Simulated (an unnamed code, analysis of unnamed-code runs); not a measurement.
# H_i (antibonding, by As) in AlAs (F-43m): charge-transition levels and formation energies

Aim: at which Fermi levels does H_i (antibonding, by As) in AlAs (F-43m) change its charge? The model is a cell of 54 host atoms with 1 H put in.

Method: place-levels on PBE runs: charge-transition levels and formation energies with image-charge correction and potential alignment at the atomic sites; PAW set soft_1, in the unnamed code.

**1. The starting structure**

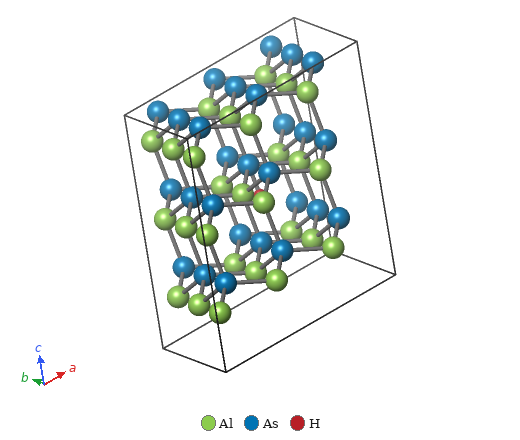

The cell as given, slightly off an axis (aluminium green, arsenic blue, hydrogen red).

The cell holds 55 atoms: 27 Al, 27 As and 1 H. Cell: a = 12.150 Å, b = 12.150 Å, c = 12.150 Å, α = 60.0°, β = 60.0°, γ = 60.0°. It derives from AlAs (space group F-43m). Nearest the centre at fractional (0.469, 0.469, 0.261): H55 at 0.00 Å, As28 at 1.54 Å, Al33 at 2.45 Å, Al45 at 2.45 Å, Al27 at 2.45 Å, As32 at 2.93 Å, As44 at 2.93 Å, As26 at 2.93 Å.

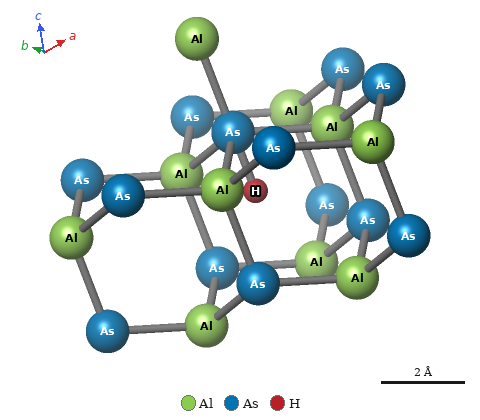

The atoms within 5 Å of the centre.

Structure file:

```xyz
55
Lattice="0.0000 8.5915 8.5915 8.5915 0.0000 8.5915 8.5915 8.5915 0.0000" Properties=species:S:1:pos:R:3 pbc="T T T"
Al    0.0000    0.0000    0.0000
As    1.4319    1.4319    1.4319
Al    2.8638    2.8638    0.0000
As    4.2957    4.2957    1.4319
Al    5.7276    5.7276    0.0000
As    7.1596    7.1596    1.4319
Al    2.8638    0.0000    2.8638
As    4.2957    1.4319    4.2957
Al    5.7276    2.8638    2.8638
As    7.1596    4.2957    4.2957
Al    8.5915    5.7276    2.8638
As   10.0234    7.1596    4.2957
Al    5.7276    0.0000    5.7276
As    7.1596    1.4319    7.1596
Al    8.5915    2.8638    5.7276
As   10.0234    4.2957    7.1596
Al   11.4553    5.7276    5.7276
As   12.8872    7.1596    7.1596
Al    0.0000    2.8638    2.8638
As    1.4319    4.2957    4.2957
Al    2.8638    5.7276    2.8638
As    4.2957    7.1596    4.2957
Al    5.7276    8.5915    2.8638
As    7.1596   10.0234    4.2957
Al    2.8638    2.8638    5.7276
As    4.2957    4.2957    7.1596
Al    5.7276    5.7276    5.7276
As    7.1596    7.1596    7.1596
Al    8.5915    8.5915    5.7276
As   10.0234   10.0234    7.1596
Al    5.7276    2.8638    8.5915
As    7.1596    4.2957   10.0234
Al    8.5915    5.7276    8.5915
As   10.0234    7.1596   10.0234
Al   11.4553    8.5915    8.5915
As   12.8872   10.0234   10.0234
Al    0.0000    5.7276    5.7276
As    1.4319    7.1596    7.1596
Al    2.8638    8.5915    5.7276
As    4.2957   10.0234    7.1596
Al    5.7276   11.4553    5.7276
As    7.1596   12.8872    7.1596
Al    2.8638    5.7276    8.5915
As    4.2957    7.1596   10.0234
Al    5.7276    8.5915    8.5915
As    7.1596   10.0234   10.0234
Al    8.5915   11.4553    8.5915
As   10.0234   12.8872   10.0234
Al    5.7276    5.7276   11.4553
As    7.1596    7.1596   12.8872
Al    8.5915    8.5915   11.4553
As   10.0234   10.0234   12.8872
Al   11.4553   11.4553   11.4553
As   12.8872   12.8872   12.8872
H     6.2682    6.2682    8.0510
```

Known beforehand: the electronic dielectric constant, 9.51, and the static one, 11.54, computed on the host (DFPT, PBEsol, on the r2SCAN cell), and a cell off the functional's own equilibrium shifts the ionic part.

The cell's shortest repeat is 12.2 Å.

**2. Charge states**

A transition level is the Fermi level at which two charge states cost the same, so each charge needs its own total energy, at its own relaxed structure.

Random displacements of about 0.05 Å break the site symmetry at the start, so that the relaxation can reach a distorted minimum if there is one. Forces are taken at the zone centre alone. The cell holds 1 electron fewer than the neutral one, with a uniform background that keeps it neutral on the whole.

The sampling was tested on the host first: at the k-points planned (1x1x1 Gamma-centred) its energy lies 0.209 eV an atom from the dense-mesh value, so the final energies take a denser sampling.

One of the inputs; charge, spin and start change from state to state.

The input, qp1.relax_smeared/input.yaml:

```yaml
crystal:
  lattice:
    - [0.0, 2.86382453, 2.86382453]
    - [2.86382453, 0.0, 2.86382453]
    - [2.86382453, 2.86382453, 0.0]
  atoms:
    - { symbol: Al, position: [0.0, 0.0, 0.0] }
    - { symbol: As, position: [0.25, 0.25, 0.25] }
  supercell: [3, 3, 3]
  defects:
    - { interstitial: { symbol: H, position: [0.468545, 0.468545, 0.261033] } }
total_charge: 1
basis:
  ecutwfc: 420
  xc_grid: 2
hamiltonian:
  xc: pbe
  pseudopotentials: { kind: paw, paw: { folder: soft_1 } }
kpoints:
  mp_grid: { grid: [1, 1, 1] }
scf:
  occupations: { method: fermi_dirac, width: 0.01 }
  max_iter: 60
output:
  forces: true
  charged_corrections: { epsilon: 9.51, static_epsilon: 11.54 }
relax:
  f_tol: 0.01
  max_steps: 80
  random_displacement: { amplitude: 0.05, seed: 6106 }
checkpoint:
  write: "../qp1.relax_smeared.run"
  compress: false
  write_wavefunctions: true
  write_every: 100000
```

Launch:

```console
dft run input.yaml --threads 4 --pin off --max-ram 7536MiB --backend cpu --events-out ev --progress --plain --runs-dir out
```

The relaxed structure is kept and the sampling changed to a 2×2×2 shifted mesh.

The run of this state that the levels use, under PBE:

The input, qp1.point/input.yaml:

```yaml
crystal:
  checkpoint: "../qp1.relax_smeared.run"
  host: checkpoint
total_charge: 1
basis:
  ecutwfc: 420
  xc_grid: 2
hamiltonian:
  xc: pbe
  pseudopotentials: { kind: paw, paw: { folder: soft_1 } }
kpoints:
  mp_grid: { grid: [2, 2, 2], shift: [0.5, 0.5, 0.5] }
scf:
  occupations: { method: fermi_dirac, width: 0.01 }
  max_iter: 60
output:
  forces: true
  eigenvalues: true
  charged_corrections:
    epsilon: 9.51
    static_epsilon: 11.54
    defect_position: [0.468545, 0.468545, 0.261033]
  eigenstates: { localisation: true }
  populations: true
  band_densities: [{ bands: [v1, v1] }, { bands: [c1, c1] }]
  write_density: true
  write_potential: true
  volumetric_format: npy
checkpoint:
  read: "../qp1.relax_smeared.run"
  write: "../qp1.point.run"
  compress: false
  write_wavefunctions: false
  write_every: 100000
```

Relaxations under PBE at the zone centre alone; times on 4 threads of Arm Neoverse V2, shared host:

| charge | moment (μB) | occupations | outcome | steps | largest displacement against the far atoms (Å) | time |
| --- | --- | --- | --- | --- | --- | --- |
| 0 | 1 | fermi-dirac | converged | 6 | 0.54 | 99 s |
| +1 | 0 | fermi-dirac | converged | 10 | 0.69 | 71 s |

Single points under PBE at a 2×2×2 shifted mesh; times on 4 threads of Arm Neoverse V2, shared host:

| charge | moment (μB) | occupations | outcome | time |
| --- | --- | --- | --- | --- |
| 0 | 1 | fermi-dirac | converged | 5.6 min |
| +1 | 0 | fermi-dirac | converged | 2.1 min |

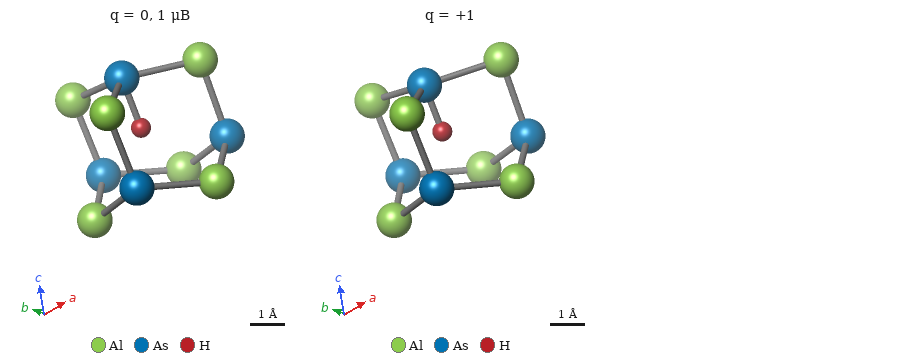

The structures near the centre after relaxation with PBE, by charge.

Distances (Å) from H55 to the nearest atoms after relaxation with PBE:

| charge | moment (μB) | 1. | 2. | 3. | 4. | 5. | 6. |
| --- | --- | --- | --- | --- | --- | --- | --- |
| 0 | 1 | As 1.62 | As 2.69 | As 2.69 | As 2.69 | Al 2.71 | Al 2.72 |
| +1 | 0 | As 1.52 | As 2.66 | As 2.66 | As 2.67 | Al 2.80 | Al 2.80 |

**3. Placing the levels, PBE**

A charged cell interacts with its images and the background, and its potential has another zero than the host's. place-levels removes the first by a point-charge model, screened by the static dielectric constant since the ions have relaxed around the charge, and the second by comparing potentials at atoms far from the defect.

The host is a run of the defect-free crystal in the same cutoffs, grids and k-points, so that basis and sampling errors cancel in part in the differences. The host is run in a cell of 2 atoms on a matching mesh. Its band edges are searched through the zone by a band path, so the gap is smaller than, or equal to, that on the mesh. Chemical potentials are energies per atom of H (H2 molecule), run with the same functional and cutoff.

The input, levels.point.yaml:

```yaml
host:
  run: host.point.run
states: [q0_M1.point.run, qp1.point.run]
geometry_from:
  q0_M1.point.run: q0_M1.relax_smeared.run
  qp1.point.run: qp1.relax_smeared.run
chemical_potentials:
  H:
    energy: -15.871965
    dataset: "<sha256 of the dataset>"
epsilon: 9.51
static_epsilon: 11.54
vertical:
  - { from: qp1.point.run, to: qp1.point_neutral.run }
```

Launch:

```console
dft place-levels levels.point.yaml -- --threads 4 --pin off --max-ram 7536MiB
```

Numbers of over 12 decimals in the logs are rounded to 6 here.

The program printed:

```text
[... repeated set-up lines and file paths are left out, and long positions are rounded to six places ...]
(+1/0) 0.865 eV above the valence edge, 0.639 eV under the conduction edge
formation energy of charge +1: +1.399 eV with the Fermi level at the valence edge
formation energy of charge 0: +2.264 eV with the Fermi level at the valence edge
vertical +1 to 0: no energy, since no alignment is typed
  the change from vertical[0].from (qp1.point.run) to vertical[0].to (qp1.point_neutral.run): by its potential at epsilon 9.51 it stands at 0.362 0.361 0.760, with an rms radius of about 3.4 Å (1.7 1.7 2.4 Å across the planes of the cell's vectors); [...]
  edges by pbe, gap 1.504 eV; the host is sampled to repeats of 24.30 Å
  the defect's cells are sampled to repeats of 24.30 Å, like sampling
  charge +1: -145675.0701 eV with its correction of +0.162 eV, at epsilon 11.54, aligned at sites: -0.0045 eV, mean over 15 atomic sites at or beyond 6.08 Å from the defect at [0.4685, 0.4685, 0.2610], with +0.000000 for the charge's moments and without [...]
  charge 0: +0.000 eV for its dipole among its images, +0.000 omitted
  of states[1] (qp1.point.run): it parts from the run at its places by a charge that spreads by about 2.4 Å along one vector (1.7 Å or more is wide), by its potential at epsilon 9.51, taken for that of held ions (one typed too small widens it), where the cell [...]
  of vertical[0].from (qp1.point.run): its displacements don't fall off away from the defect: farther atoms stand 0.016 Å off the host's places. [...]
  of vertical[0].to (qp1.point_neutral.run): its displacements don't fall off away from the defect: farther atoms stand 0.016 Å off the host's places. [...]
```

Wall time 0.15 s (4 threads of Arm Neoverse V2, shared host).

Levels between the charges placed, in eV above the valence top:

|  | gap (eV) | (+1/0) |
| --- | --- | --- |
| PBE | 1.50 | 0.86 |

Corrections by state:

| charge | moment (μB) | image terms and alignment (eV) | band filling (eV) | ε used | over the lowest of its charge, as the program ranks them, band filling apart (eV) |
| --- | --- | --- | --- | --- | --- |
| +1 | 0.0 | 0.162 | - | 11.54 | 0.000 |
| 0 | 1.0 | 0.000 | - | - | 0.000 |

The charged structures listed were also run neutral, and place-levels reads from each pair, by the potential or the spins, how wide the charge is by which they differ; that can be the carrier of either run.

| charge | rms radius (Å) | spread where it is widest against the cell (Å) | wide from (Å) | reading |
| --- | --- | --- | --- | --- |
| +1 | 3.4 | 2.37 | 1.72 | wide |

The neutral runs of these pairs need not share the spin of the lowest neutral state, and very wide values only mean spread over the cell.

From the program's caveats on the states, each cut to its opening words:

- charge +1: it parts from the run at its places by a charge that spreads by about 2.4 Å along one vector (1.7 Å or more is wide), by its potential at epsilon 9.51, taken [...]
- charge +1: its displacements don't fall off away from the defect: farther atoms stand 0.016 Å off the host's places

Chemical potentials of the elements' reference phases, run alike. Formation energies (elemental references), with the Fermi level at the valence top and at the conduction bottom (gap 1.50 eV):

| charge | at valence top (eV) | at conduction bottom (eV) | correction included (eV) |
| --- | --- | --- | --- |
| +1 | 1.40 | 2.90 | 0.16 |
| 0 | 2.26 | 2.26 | 0.00 |

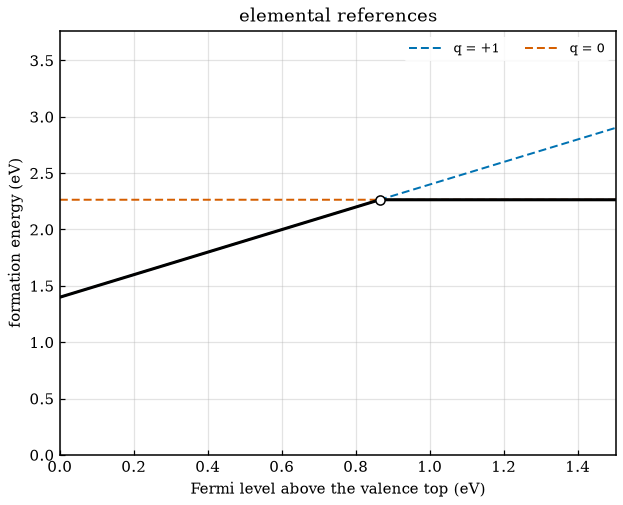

Formation energy against Fermi level; the thick line follows the lowest charge state and circles mark the transition levels.

Charge transition levels, in eV, zero at the valence-band top of the host:

|  | conduction bottom | valence top |
| --- | --- | --- |
| H_i (antibonding, by As) | 1.50 | 0.00 |

|  | level | energy (eV) |
| --- | --- | --- |
| H_i (antibonding, by As) | (+1/0) | 0.86 |

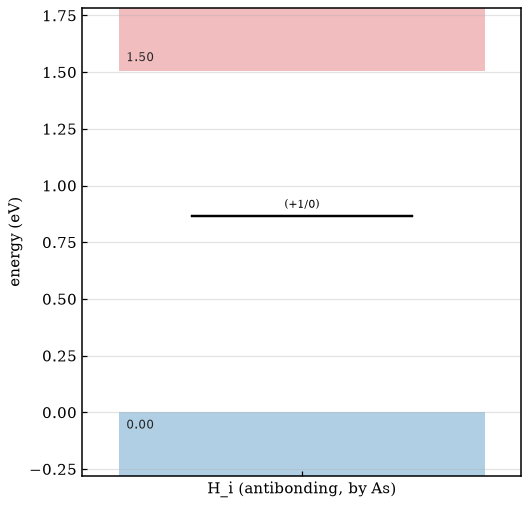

Charge transition levels. Shaded: valence and conduction bands.

**4. Another choice**

In this try the input is made faulty on purpose, to show what that does.

A choice is tested by changing it alone.

levels.try0.yaml is levels.point.yaml with these lines changed:

```diff
-epsilon: 9.51
-static_epsilon: 11.54
+epsilon: 1.0001
+static_epsilon: 1.0001
```

Launch:

```console
dft place-levels levels.try0.yaml -- --threads 4 --pin off --max-ram 7536MiB
```

The program printed:

```text
(+1/0) 0.278 eV beneath the valence edge, in the valence band
formation energy of charge +1: +2.542 eV with the Fermi level at the valence edge
formation energy of charge 0: +2.264 eV with the Fermi level at the valence edge
vertical +1 to 0: no energy, since no alignment is typed
  edges by pbe, gap 1.504 eV; the host is sampled to repeats of 24.30 Å
[... the lines on each state left out ...]
```

Elapsed: 0.14 s, on 4 threads of Arm Neoverse V2, shared host.

The change: no screening of the image charge.

Levels in eV above the valence top; the changed ones are not the defect's:

|  | gap (eV) | (+1/0) |
| --- | --- | --- |
| changed | 1.50 | -0.28 |
| as set up | 1.50 | 0.86 |

The largest shift is 1.14 eV.

**5. Outcome**

```yaml
gap_of_the_host: 1.50 eV (PBE)
level_plus_1_over_0: 0.86 eV above the valence top
lowest_of_the_charges_placed_just_above_the_valence_top_0p02_ev: +1
lowest_of_the_charges_placed_just_below_the_conduction_bottom_0p02_ev: 0
lowest_formation_energy_at_mid_gap_of_the_charges_run_elemental_references: 2.15 eV
```

What this shows: Of the charges placed (0 and +1), the lowest changes at 0.86 eV (+1/0) above the valence top, in a gap of 1.50 eV. Charges above +1 and below 0 were not placed, so these runs say nothing of levels that involve them. States placed: +1 at 0 μB; 0 at 1 μB. Other spin states or structures, where not listed, weren't placed. H is taken at its element; compounds, which aren't counted here, bound the chemical potentials and would shift these formation energies. Limits: PBE makes the gap too small and tends to spread out bound carriers; force components of up to 0.47 eV/Å remain in a run at the final settings.

[Logs are printed without paths, hosts, clocks, repeated set-up lines and the standing remarks that a program may print on its own settings, such as how far it seeks lower states.]

[Hosts, paths, dates, database ids (printed as entryN), source tags and the programs' standing remarks are cut or masked in the printed files.]

[Where a table of states has a column of steps, it counts the stored structures, which are thinned; the runs took as many ionic steps or more.]

[A defect's name tells the site on which it was built; relaxed atoms can leave that site.]

[For some hosts the program warned that the k-mesh of the response run may be too coarse for force constants and the static dielectric constant; such warnings are not shown here.]
